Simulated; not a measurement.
Geometry relaxation of In2GaAs3 (part 1 of 2)

- system: In2GaAs3 (I-4m2, 6 atoms in the cell)
- method: DFT LDA, scalar-relativistic, plane waves, PAW, no spin polarisation

The structure derives from a Materials Project entry.

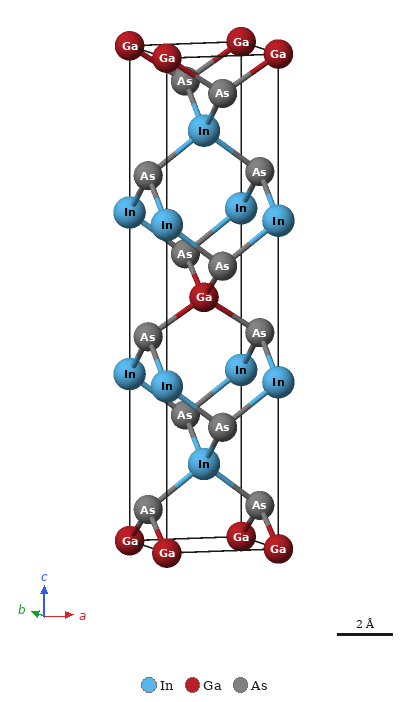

**Figure 1.** The structure as given in the input (ball-and-stick view of the cell 2 times as large as that of the calculation, set on its symmetry axes, seen slightly off an axis). An atom can appear more than once, as a periodic image.

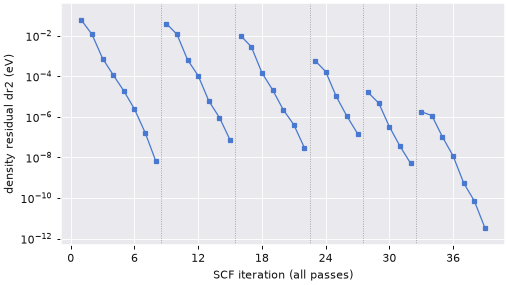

**Figure 2.** Convergence of the self-consistent field: density residual dr2 against the SCF iteration. The dotted lines part the SCF passes of the relaxation: geometry steps, rejected trials and re-solves on a re-selected basis. The 6 passes take 5 to 8 iterations each, 39 in all.

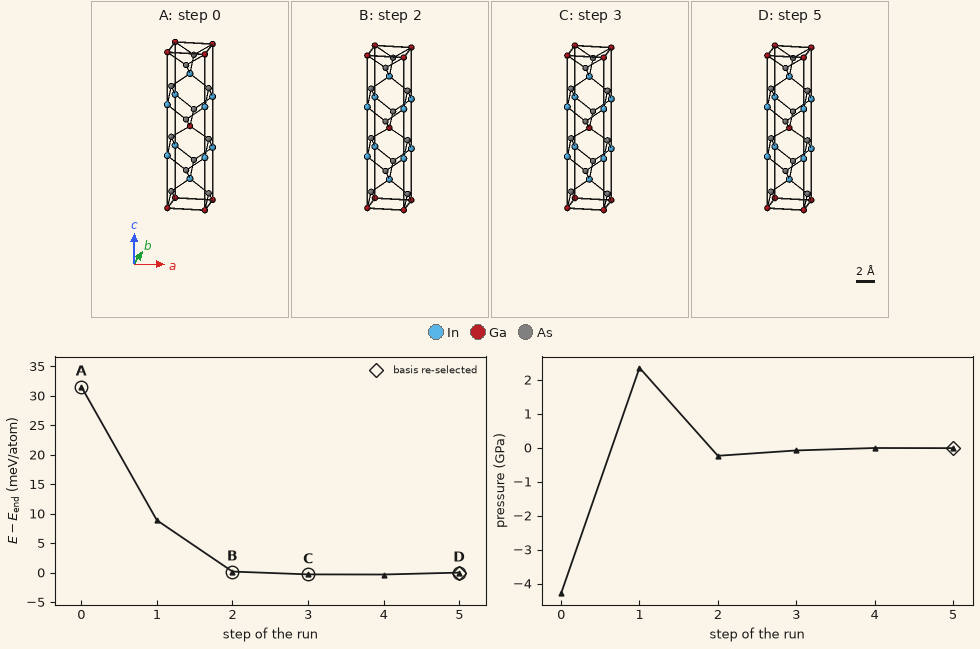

**Figure 3.** Frames of the relaxation (ball-and-stick view of the cell 2 times as large as that of the calculation, set on its symmetry axes, seen slightly off an axis) above the curves, on which the letters mark them (the first geometry is step 0 here and step 1 in the log).

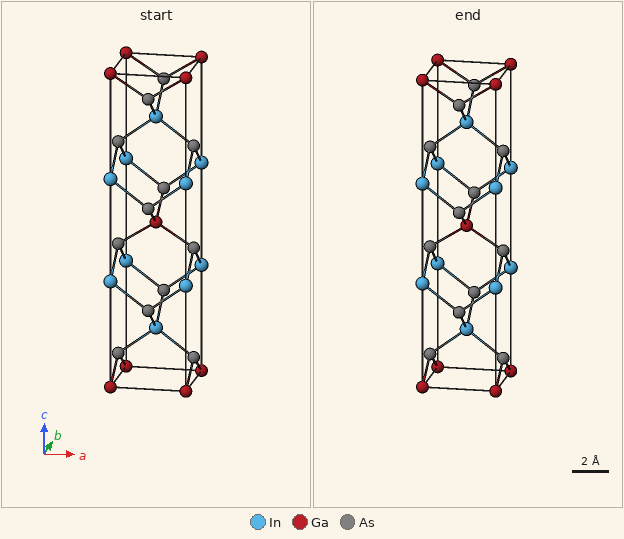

**Figure 4.** Before (left) and after (right) the relaxation, at one scale (ball-and-stick view of the cell 2 times as large as that of the calculation, set on its symmetry axes, seen slightly off an axis). The largest moves relative to the cell, 0.010 Å, are those of As5 and As6. By element the largest moves are As 0.010 Å, In 0.009 Å. Ga stays in place. Cell: a = b 4.280 → 4.154 Å (−3.0 %), c 18.120 → 17.734 Å (−2.1 %). Volume −7.8 %. Among the contacts that change: Ga3–As5 2.540 → 2.466 Å, In1–As6 2.666 → 2.596 Å, In1–As4 2.655 → 2.590 Å. The space group stays I-4m2 (No. 119). After 4 geometry steps the energy has fallen by 31.9 meV per atom. Largest force component: 0.042 eV/Å at the start, 0.0038 eV/Å at the end. The pressure goes from −4.29 to −0.01 GPa. A last SCF at the same geometry on a re-selected plane-wave basis shifts the energy by +0.3 meV per atom. (Atoms are counted from 1 in the order of the input.)

The input and output of the run follow.

**Input**
```yaml
crystal:
  lattice:
    - [-2.140184, 2.140184, 9.060064]
    - [2.140184, -2.140184, 9.060064]
    - [2.140184, 2.140184, -9.060064]
  atoms:
    - { symbol: In, position: [0.336756, 0.336756, 0.0] }
    - { symbol: In, position: [0.663244, 0.663244, 0.0] }
    - { symbol: Ga, position: [0.0, 0.0, 0.0] }
    - { symbol: As, position: [0.25, 0.75, 0.5] }
    - { symbol: As, position: [0.575475, 0.075475, 0.5] }
    - { symbol: As, position: [0.924525, 0.424525, 0.5] }
basis:
  ecutwfc: 420
kpoints:
  mp_grid: { grid: [12, 12, 12] }
hamiltonian:
  xc: lda
scf:
  occupations: { method: gaussian, width: 0.1 }
output:
  forces: true
  stress: true
  eigenvalues: true
relax:
  adjacent_minimum: "off"
  f_tol: 0.005
  max_steps: 80
  cell: { stress_tol: 0.05 }
```

Run as:
```bash
dft run input.yaml --threads 4 --pin off --max-ram 12288MiB --backend cpu --events-out ev --progress --plain --runs-dir out
```

**What the program printed**
```
basis.fft_grid_basis auto: the FFT boxes are laid along the combinations [[1, 0, 1], [0, 1, 1], [0, 0, 1]] of the cell's own vectors, 4.280, 4.280 and 9.552 Å long. The dense box has 30×30×64 points. Along the cell's own vectors, as sized, it would have 64×64×64, 4.55 times as many. Of the 8 symmetry operations that the crystal satisfies within crystal.symmetry.tolerance (time reversal apart; of a slab, those that keep its plane) the dense box along the cell's own vectors carries 8, and the one as laid loses 6 of those. basis.fft_grid_basis: typed keeps the cell's own vectors: state it where this run's energies or levels are differenced outside the engine with another run's, or held beside a run that keeps those vectors.
Engine: dft, x86_64-unknown-linux-gnu
Pseudopotentials: kind: paw
Pseudopotential: In, paw, valence charge 13, recommended cutoff 420 eV (normal), In.paw
Pseudopotential: Ga, paw, valence charge 13, recommended cutoff 420 eV (normal), Ga.paw
Pseudopotential: As, paw, valence charge 15, recommended cutoff 420 eV (normal), As.paw
Functional definition: SPW92
  exchange = slater_x
  correlation = pw_c
Crystal: 6 atoms, lattice volume = 165.994 Å³
Basis set: ecut = 420 eV, 3223 PW (Γ), FFT grids on a1+a3, a2+a3, a3
Bands: 51, of which v1, the nominal top of the filled ones, is band 42 counted from 1 (41 counted from 0)
Symmetry: 8 space group operations
Space group: I-4m2 (ITA 119), of the structure as read, at distance tolerance 5.5e-5 Å
k-points: 163 of 1728 (time reversal used)
Non-local potential: In, projectors of the file, l = 0: 2, l = 1: 2, l = 2: 2, l = 3: 2
Non-local potential: Ga, projectors of the file, l = 0: 2, l = 1: 2, l = 2: 3, l = 3: 1
Non-local potential: As, projectors of the file, l = 0: 2, l = 1: 2, l = 2: 3, l = 3: 1
PAW form: soft (Blöchl's): semilocal exchange-correlation on the pseudo side does not see the compensation charge
PAW frozen core: In, regenerated for the run's functional, and the local potential with it (the file was generated under x = pbe(κ = 0.804, μ = 0.2195149727645171), c = pbe(β = 0.06672455060314922))
PAW frozen core: Ga, regenerated for the run's functional, and the local potential with it (the file was generated under x = pbe(κ = 0.804, μ = 0.2195149727645171), c = pbe(β = 0.06672455060314922))
PAW frozen core: As, regenerated for the run's functional, and the local potential with it (the file was generated under x = pbe(κ = 0.804, μ = 0.2195149727645171), c = pbe(β = 0.06672455060314922))
PAW one-centre angular grid: In, 590 points (default); XC on 64 Gauss nodes
PAW one-centre angular grid: Ga, 590 points (default); XC on 64 Gauss nodes
PAW one-centre angular grid: As, 590 points (default); XC on 64 Gauss nodes
Initial density: superposition of atomic densities (neutral atoms: chi_scale 0, normalization atom), corrected by the library's trained network
Initial wavefunctions: pseudopotential atomic-orbital guess
Functional: x = slater, c = lda
SCF iter   1: F=—  HF=-28943.511581 eV  |F-HF|=—  |Δ(HF+E_count)|=         —  Δρ=6.56e-3  dr2=5.95e-2  ethr=1.77e-3  ⟨swp⟩=6.9  Hψ=32478  notcnv=0  defer=6
preconditioner: auto → Resta (q_TF=auto, 2.436 Å⁻¹)  ε∞=3.3  [insulator: Δε(μ)=0.116 eV  Ē_g=13.831 eV  σ=0.100 eV  W_gap=0.58  n_scr=42 (ndim 8)  ℏωp=21.2 eV  f_vac=0.115  D(μ)=0.06/eV (n_scr^D=0)  ε∞_Penn≈3.3]
SCF iter   2: F=—  HF=-28943.493647 eV  |F-HF|=—  |Δ(HF+E_count)|=   1.79e-2  Δρ=3.01e-3  dr2=1.17e-2  ethr=7.08e-5  ⟨swp⟩=2.0  Hψ=13208  notcnv=0  defer=11
SCF iter   3: F=—  HF=-28943.491093 eV  |F-HF|=—  |Δ(HF+E_count)|=   2.55e-3  Δρ=6.66e-4  dr2=7.56e-4  ethr=1.39e-5  ⟨swp⟩=3.0  Hψ=12477  notcnv=0  defer=11
SCF iter   4: F=—  HF=-28943.491044 eV  |F-HF|=—  |Δ(HF+E_count)|=   4.92e-5  Δρ=2.49e-4  dr2=1.17e-4  ethr=8.99e-7  ⟨swp⟩=2.0  Hψ=14688  notcnv=0  defer=11
SCF iter   5: F=—  HF=-28943.491027 eV  |F-HF|=—  |Δ(HF+E_count)|=   1.67e-5  Δρ=9.80e-5  dr2=1.90e-5  ethr=1.39e-7  ⟨swp⟩=2.0  Hψ=14581  notcnv=0  defer=11
SCF iter   6: F=—  HF=-28943.491030 eV  |F-HF|=—  |Δ(HF+E_count)|=   2.78e-6  Δρ=3.38e-5  dr2=2.43e-6  ethr=2.26e-8  ⟨swp⟩=2.0  Hψ=12240  notcnv=0  defer=11
SCF iter   7: F=—  HF=-28943.491030 eV  |F-HF|=—  |Δ(HF+E_count)|=   2.89e-7  Δρ=1.06e-5  dr2=1.70e-7  ethr=2.90e-9  ⟨swp⟩=2.0  Hψ=14689  notcnv=0  defer=11
SCF iter   8: F=-28943.491030 eV  HF=-28943.491030 eV  |F-HF|=3.36e-9  |Δ(HF+E_count)|=   3.08e-8  Δρ=2.01e-6  dr2=6.82e-9  ethr=1.19e-10  ⟨swp⟩=9.0  Hψ=36167  notcnv=0
SCF 1 converged in 8 iterations: F = -28943.491030 eV  dr2 = 6.82e-9
  greatest PAW one-centre occupation: 0.999 electrons in one spin orbital (limit 2), on the As atom at site 5 (counted from 0), in its partial waves of l = 2
relax step   1: F+E_penalty+E_count = -28943.49103043 eV  Δ(F+E_penalty+E_count) = +0.000e0 eV  max|allowed force component| = 4.246e-2 eV/Å  Δτ_max = 0.0000 Å  P = -4.287 GPa  Ω = 165.994 Å³  (8 SCF iters, dr2 threshold 1.00e-7 eV, accepted)
Crystal: 6 atoms, lattice volume = 148.205 Å³
Basis set: ecut = 420 eV, 2873 PW (Γ), FFT grids on a1+a3, a2+a3, a3
Initial density: handed on by an earlier stage of this run
Initial wavefunctions: those handed on with the density
iter 1 solved again at ethr=4.86e-5 eV; its pass at ethr=3.10e-3 eV (dr2=4.09e-2 eV) is discarded
SCF iter   1: F=—  HF=-28943.638757 eV  |F-HF|=—  |Δ(HF+E_count)|=         —  Δρ=4.46e-3  dr2=4.02e-2  ethr=4.86e-5  ⟨swp⟩=1.6  Hψ=38025  notcnv=0
preconditioner: auto → Resta (q_TF=auto, 2.482 Å⁻¹)  ε∞=3.4  [insulator: Δε(μ)=0.380 eV  Ē_g=14.336 eV  σ=0.100 eV  W_gap=0.87  n_scr=42 (ndim 8)  ℏωp=22.4 eV  f_vac=0.045  D(μ)=0.03/eV (n_scr^D=0)  ε∞_Penn≈3.4]
SCF iter   2: F=—  HF=-28943.629749 eV  |F-HF|=—  |Δ(HF+E_count)|=   9.01e-3  Δρ=2.49e-3  dr2=1.18e-2  ethr=4.78e-5  ⟨swp⟩=2.0  Hψ=8843  notcnv=0
SCF iter   3: F=—  HF=-28943.627433 eV  |F-HF|=—  |Δ(HF+E_count)|=   2.32e-3  Δρ=5.12e-4  dr2=6.51e-4  ethr=1.41e-5  ⟨swp⟩=2.1  Hψ=13481  notcnv=0
SCF iter   4: F=—  HF=-28943.627065 eV  |F-HF|=—  |Δ(HF+E_count)|=   3.68e-4  Δρ=2.35e-4  dr2=1.07e-4  ethr=7.75e-7  ⟨swp⟩=2.0  Hψ=15160  notcnv=0
SCF iter   5: F=—  HF=-28943.627078 eV  |F-HF|=—  |Δ(HF+E_count)|=   1.34e-5  Δρ=5.87e-5  dr2=6.12e-6  ethr=1.27e-7  ⟨swp⟩=2.0  Hψ=14987  notcnv=0
SCF iter   6: F=—  HF=-28943.627081 eV  |F-HF|=—  |Δ(HF+E_count)|=   2.38e-6  Δρ=2.38e-5  dr2=9.25e-7  ethr=7.29e-9  ⟨swp⟩=2.0  Hψ=15160  notcnv=0
SCF iter   7: F=-28943.627080 eV  HF=-28943.627080 eV  |F-HF|=4.39e-8  |Δ(HF+E_count)|=   3.10e-7  Δρ=6.55e-6  dr2=7.34e-8  ethr=7.14e-10  ⟨swp⟩=6.1  Hψ=34042  notcnv=0
SCF 2 converged in 7 iterations: F = -28943.627080 eV  dr2 = 7.34e-8
relax step   2: F+E_penalty+E_count = -28943.62708022 eV  Δ(F+E_penalty+E_count) = -1.360e-1 eV  max|allowed force component| = 5.079e-1 eV/Å  Δτ_max = 0.0378 Å  P = +2.354 GPa  Ω = 148.205 Å³  energy of the carried Pulay correction = +2.879e-3 eV  (7 SCF iters, dr2 threshold 6.00e-7 eV, accepted)
Crystal: 6 atoms, lattice volume = 153.492 Å³
Basis set: ecut = 420 eV, 3001 PW (Γ), FFT grids on a1+a3, a2+a3, a3
iter 1 solved again at ethr=1.21e-5 eV; its pass at ethr=3.10e-3 eV (dr2=1.01e-2 eV) is discarded
SCF iter   1: F=—  HF=-28943.682213 eV  |F-HF|=—  |Δ(HF+E_count)|=         —  Δρ=2.83e-3  dr2=1.01e-2  ethr=1.21e-5  ⟨swp⟩=1.5  Hψ=37570  notcnv=0
preconditioner: auto → Resta (q_TF=auto, 2.467 Å⁻¹)  ε∞=3.4  [insulator: Δε(μ)=0.202 eV  Ē_g=14.168 eV  σ=0.100 eV  W_gap=0.82  n_scr=42 (ndim 8)  ℏωp=22.0 eV  f_vac=0.085  D(μ)=0.04/eV (n_scr^D=0)  ε∞_Penn≈3.4]
SCF iter   2: F=—  HF=-28943.679945 eV  |F-HF|=—  |Δ(HF+E_count)|=   2.27e-3  Δρ=1.51e-3  dr2=2.89e-3  ethr=1.20e-5  ⟨swp⟩=1.3  Hψ=8377  notcnv=0
SCF iter   3: F=—  HF=-28943.679393 eV  |F-HF|=—  |Δ(HF+E_count)|=   5.52e-4  Δρ=2.63e-4  dr2=1.50e-4  ethr=3.44e-6  ⟨swp⟩=2.0  Hψ=13536  notcnv=0
SCF iter   4: F=—  HF=-28943.679328 eV  |F-HF|=—  |Δ(HF+E_count)|=   6.53e-5  Δρ=1.06e-4  dr2=2.18e-5  ethr=1.78e-7  ⟨swp⟩=2.0  Hψ=15159  notcnv=0
SCF iter   5: F=—  HF=-28943.679328 eV  |F-HF|=—  |Δ(HF+E_count)|=   6.66e-7  Δρ=3.27e-5  dr2=2.30e-6  ethr=2.60e-8  ⟨swp⟩=2.0  Hψ=13419  notcnv=0
SCF iter   6: F=—  HF=-28943.679329 eV  |F-HF|=—  |Δ(HF+E_count)|=   7.91e-7  Δρ=1.73e-5  dr2=4.13e-7  ethr=7.14e-10  ⟨swp⟩=6.4  Hψ=33329  notcnv=0
SCF iter   7: F=-28943.679329 eV  HF=-28943.679329 eV  |F-HF|=2.11e-9  |Δ(HF+E_count)|=   2.53e-7  Δρ=5.16e-6  dr2=3.03e-8  ethr=4.92e-10  ⟨swp⟩=5.0  Hψ=31640  notcnv=0
SCF 3 converged in 7 iterations: F = -28943.679329 eV  dr2 = 3.03e-8
  greatest PAW one-centre occupation: 0.999 electrons in one spin orbital (limit 2), on the As atom at site 4 (counted from 0), in its partial waves of l = 2
relax step   3: F+E_penalty+E_count = -28943.67932875 eV  Δ(F+E_penalty+E_count) = -5.225e-2 eV  max|allowed force component| = 1.344e-1 eV/Å  Δτ_max = 0.0644 Å  P = -0.238 GPa  Ω = 153.492 Å³  energy of the carried Pulay correction = +1.990e-3 eV  (7 SCF iters, dr2 threshold 6.00e-7 eV, accepted)
Crystal: 6 atoms, lattice volume = 153.193 Å³
iter 1 solved again at ethr=6.95e-7 eV; its pass at ethr=3.10e-3 eV (dr2=5.83e-4 eV) is discarded
SCF iter   1: F=—  HF=-28943.682403 eV  |F-HF|=—  |Δ(HF+E_count)|=         —  Δρ=8.25e-4  dr2=5.96e-4  ethr=6.95e-7  ⟨swp⟩=2.9  Hψ=33606  notcnv=0
preconditioner: auto → Resta (q_TF=auto, 2.468 Å⁻¹)  ε∞=3.4  [insulator: Δε(μ)=0.228 eV  Ē_g=14.181 eV  σ=0.100 eV  W_gap=0.85  n_scr=42 (ndim 8)  ℏωp=22.0 eV  f_vac=0.078  D(μ)=0.04/eV (n_scr^D=0)  ε∞_Penn≈3.4]
SCF iter   2: F=—  HF=-28943.682253 eV  |F-HF|=—  |Δ(HF+E_count)|=   1.50e-4  Δρ=4.24e-4  dr2=1.73e-4  ethr=6.95e-7  ⟨swp⟩=2.0  Hψ=11826  notcnv=0
SCF iter   3: F=—  HF=-28943.682211 eV  |F-HF|=—  |Δ(HF+E_count)|=   4.25e-5  Δρ=7.34e-5  dr2=1.02e-5  ethr=2.06e-7  ⟨swp⟩=2.0  Hψ=13555  notcnv=0
SCF iter   4: F=—  HF=-28943.682206 eV  |F-HF|=—  |Δ(HF+E_count)|=   4.82e-6  Δρ=2.56e-5  dr2=1.09e-6  ethr=1.21e-8  ⟨swp⟩=2.0  Hψ=13530  notcnv=0
SCF iter   5: F=-28943.682206 eV  HF=-28943.682206 eV  |F-HF|=8.96e-8  |Δ(HF+E_count)|=   1.53e-7  Δρ=8.49e-6  dr2=1.52e-7  ethr=7.14e-10  ⟨swp⟩=5.8  Hψ=32786  notcnv=0
SCF 4 converged in 5 iterations: F = -28943.682206 eV  dr2 = 1.52e-7
relax step   4: F+E_penalty+E_count = -28943.68220591 eV  Δ(F+E_penalty+E_count) = -2.877e-3 eV  max|allowed force component| = 1.570e-2 eV/Å  Δτ_max = 0.0182 Å  P = -0.081 GPa  Ω = 153.193 Å³  energy of the carried Pulay correction = +2.039e-3 eV  (5 SCF iters, dr2 threshold 6.00e-7 eV, accepted)
Crystal: 6 atoms, lattice volume = 153.011 Å³
iter 1 solved again at ethr=2.19e-8 eV; its pass at ethr=3.10e-3 eV (dr2=1.84e-5 eV) is discarded
```

Time and hardware: the LDA cell relaxation behind this (6 atoms in its input) took 3.2 min on 4 threads of virtual AMD Turin (Zen 5), with a peak memory of 1.3 GiB. The host was shared, so the time is rough. The program was a development build.
